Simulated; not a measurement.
# Monte Carlo simulation of the spins in AlFe₃

AlFe₃, cubic, space group Pm3̄m (No. 221), with a = 3.639 Å. Classical Heisenberg spins (648 of them), simulated by Monte Carlo with exchange couplings computed with PBEsol.

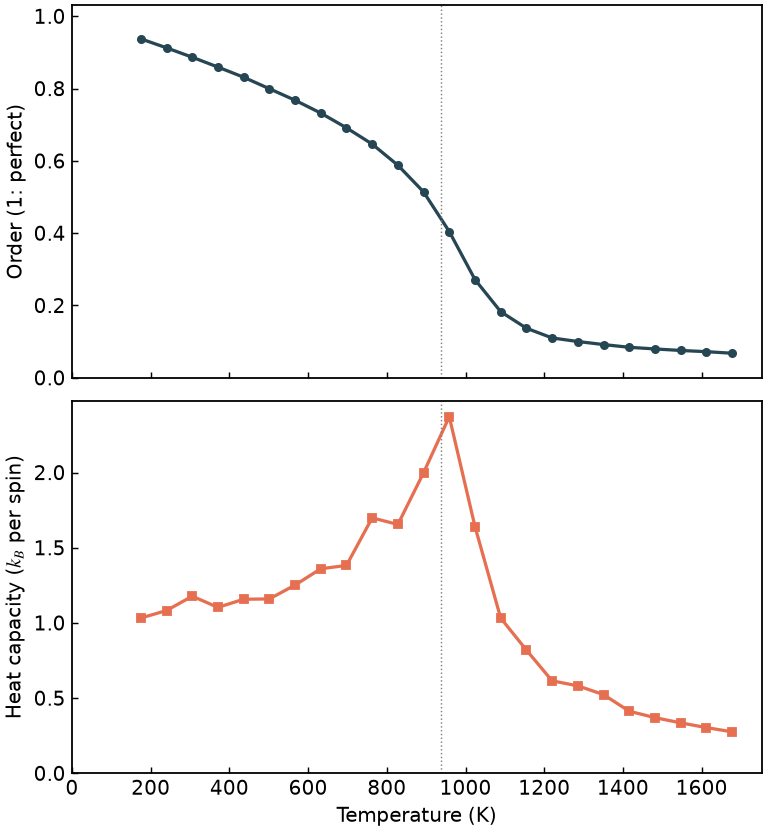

The heat capacity peaks near 937 K, where the ferromagnetic order breaks down; the grid of temperatures makes this uncertain by some 65 K. Mean-field theory with the same couplings puts the transition at 1424 K, about 50 % higher, because it leaves out the fluctuations of neighbouring spins. Couplings and temperature belong to the order that was computed; the real material may order differently. Above the peak a little order remains because the simulated piece of crystal is finite, and the scatter of the points is statistical. Towards low temperature the heat capacity tends to one k_B per spin, not to zero: the spins are classical vectors.

The run says nothing on whether this crystal structure is the stable one.

The run (SCF, exchange couplings and bands, from a saved state, PBEsol, spin-polarised, AlFe3, 4 atoms, k-mesh 12×12×12, cutoff 420 eV) took 14 min on 4 threads of Arm Neoverse V1, shared host. The earlier runs whose files it reads are not counted.
